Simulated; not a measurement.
# The crystal structure of LaCrAsO

LaCrAsO in the tetragonal space group P4/nmm; a = 4.075 Å and c = 8.649 Å. This is the relaxed structure, by PBE with D3(BJ) dispersion.

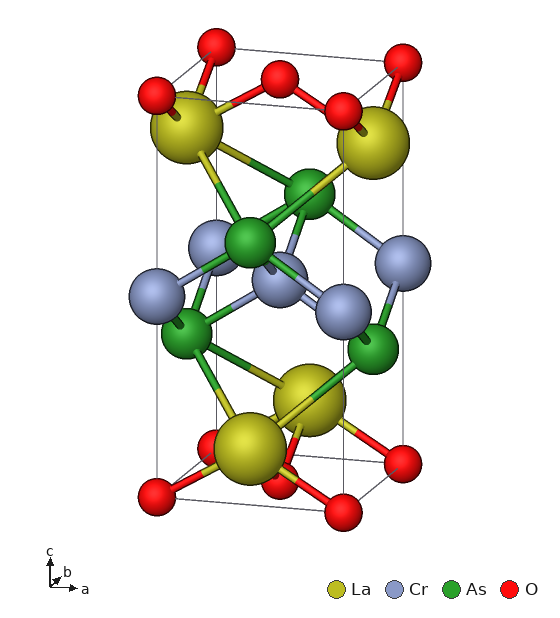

An atom on a face belongs half to this cell, one on an edge a quarter and one at a corner an eighth, since the neighbouring cells share it. That gives:

```
element        place  drawn  share of each  atoms
     La    on a face      4            1/2      2
     Cr   on an edge      4            1/4      1
     Cr       inside      1              1      1
     As    on a face      4            1/2      2
      O  at a corner      8            1/8      1
      O    on a face      2            1/2      1
```

So the cell holds 2 La, 2 Cr, 2 As and 2 O, which is two formula units of LaCrAsO.

Its volume is 143.63 Å³ and the atoms in it weigh 563.64 u, so the density is 563.64 × 1.6605 / 143.63 = 6.52 g/cm³.

The run (cell relaxation, PBE+D3(BJ), spin-polarised, LaCrAsO, 8 atoms, k-mesh 8×8×4, cutoff 420 eV) took 89 s on 8 threads of Arm Neoverse V2, shared host.
